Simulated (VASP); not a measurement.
# Structure of Bi₂Pd

Urvantsevite (Bi₂Pd) in the tetragonal space group I4/mmm, a = 3.351 Å and c = 12.709 Å. The picture shows the structure after relaxing cell and atoms with PBEsol in VASP.

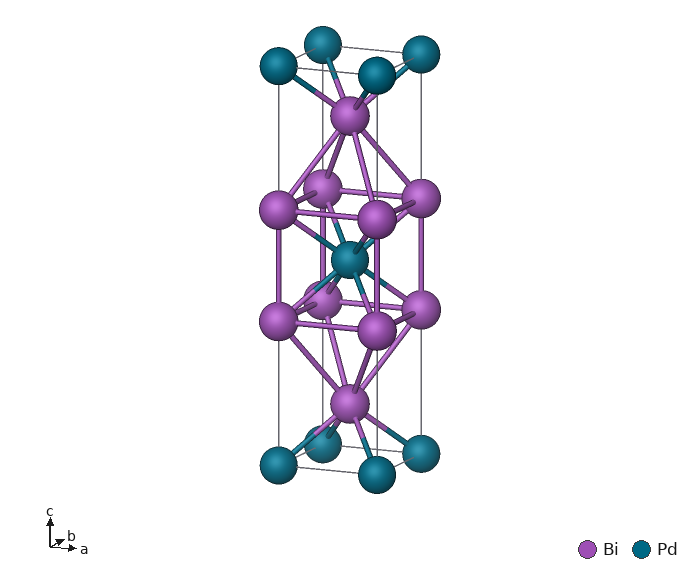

Thin lines mark the conventional cell.

Each Bi has nine Bi and four Pd neighbours, four at 2.96 Å and nine at 3.35–3.68 Å. Around each Pd lie eight Bi, at the corners of a cube, 2.96 Å away.

With 2 formula units in a cell of 142.7 Å³ the density is 12.20 g/cm³.

Measured cost: 66 s on 8 MPI ranks of Intel Xeon 6975P-C (Granite Rapids), shared host (VASP, cell relaxation, PBEsol, Bi2Pd, 3 atoms, k-mesh 6×6×6, cutoff 450 eV).
